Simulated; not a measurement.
# Al4CN4: the cost of one run

Program: an electronic-structure code. Level of theory: DFT PBE, scalar-relativistic, plane waves, PAW. These are calculated values, not measurements.

1 further run of the same task is left out (set aside as unsound or not needed).

### 1 The starting structure

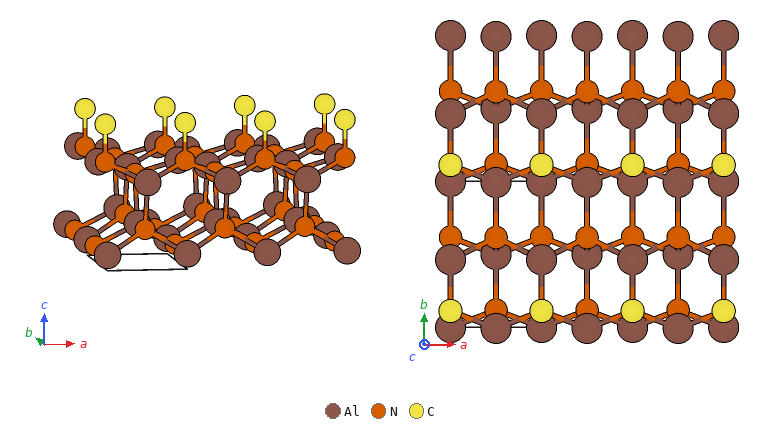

Start, viewed from the side (left, normal up) and from above (right); aluminium brown, nitrogen orange, carbon yellow; 3×2 surface cells, with atoms on the cell's edges repeated; the outline under the slab is one cell, and the vacuum is left out.

Coordinates:

```
Al N C
1.0
     3.12977    0.00000    0.00000
     0.00000    5.01730    0.00000
     0.00000    0.00000   19.06203
Al N C
4 4 1
Cartesian
  0.0000 5.0086 4.0000
  1.5649 2.5000 4.9035
  1.5649 4.9748 6.8185
  0.0000 2.3202 7.3734
  0.0000 3.0943 4.0000
  1.5649 0.5857 4.9035
  1.5649 3.0825 6.7939
  0.0000 0.5581 7.5620
  0.0000 0.5581 9.0420
```

This is the geometry of the first run shown, built on a cell relaxed beforehand with the same method.

### 2 The scan

Atoms count from 1 in the order of the input.

C is moved over the surface cell; relaxed at each place: the height of the adsorbate's atoms; substrate rigid; the origin of the map has the adsorbate above N8.

First coordinate, position of C9 along the first surface vector, from above N8: 6 values from 0.000 to 0.833, periodic. Second coordinate, position of C9 along the second surface vector, from above N8: 6 values from 0.000 to 0.833, periodic.

Relaxed at each point: the height of the adsorbate's atoms; substrate rigid. Points are written as (first, second).

The two vectors of the plane (Å): (3.130, 0.000, 0.000); (0.000, 5.017, 0.000).

### 3 Point (0/6, 0/6) of the map's two axes

The input, input.yaml:

```yaml
crystal:
  lattice:
    - [3.1297683445, 0.0, 0.0]
    - [0.0, 5.0173032419, 0.0]
    - [0.0, 0.0, 19.0620320396]
  atoms:
    - { symbol: Al, position: [0.0, 0.998271495, 0.2098412169] }
    - { symbol: "N", position: [0.0, 0.616728505, 0.2098412169] }
    - { symbol: Al, position: [0.5, 0.498271495, 0.257238383] }
    - { symbol: "N", position: [0.5, 0.116728505, 0.257238383] }
    - { symbol: Al, position: [0.5, 0.9915197257, 0.3577010219] }
    - { symbol: "N", position: [0.5, 0.6143669392, 0.3564124135] }
    - { symbol: Al, position: [0.0, 0.4624332462, 0.386809753] }
    - { symbol: "N", position: [0.0, 0.1112303975, 0.3967065014] }
    - { symbol: C, position: [0.0, 0.1112303975, 0.4743477516], spin: 2.0 }
basis:
  ecutwfc: 420
kpoints:
  mp_grid: { grid: [9, 6, 1] }
hamiltonian:
  xc: pbe
  pseudopotentials: { kind: paw, paw: { folder: soft_1 } }
scf:
  occupations: { method: gaussian, width: 0.05 }
output:
  forces: true
  eigenvalues: true
  populations: true
magnetization:
  spin_polarized: true
relax:
  adjacent_minimum: "off"
  f_tol: 0.025
  max_steps: 16
  constraints: [{ sites: [0, 1, 2, 3, 4, 5, 6, 7] }, { sites: [8], fix: xy }]
efield:
  axis: 3
  dipole_correction: true
  ramp_width: 0.04
```

The run is started by

```sh
> dft run input.yaml --threads 2 --pin off --max-ram 6144MiB --backend cpu --events-out ev --progress --plain --runs-dir out
```

What time and memory should one allow on 2 threads of Arm Neoverse N1, shared host?

About 12 min, with a peak of 0.92 GiB.
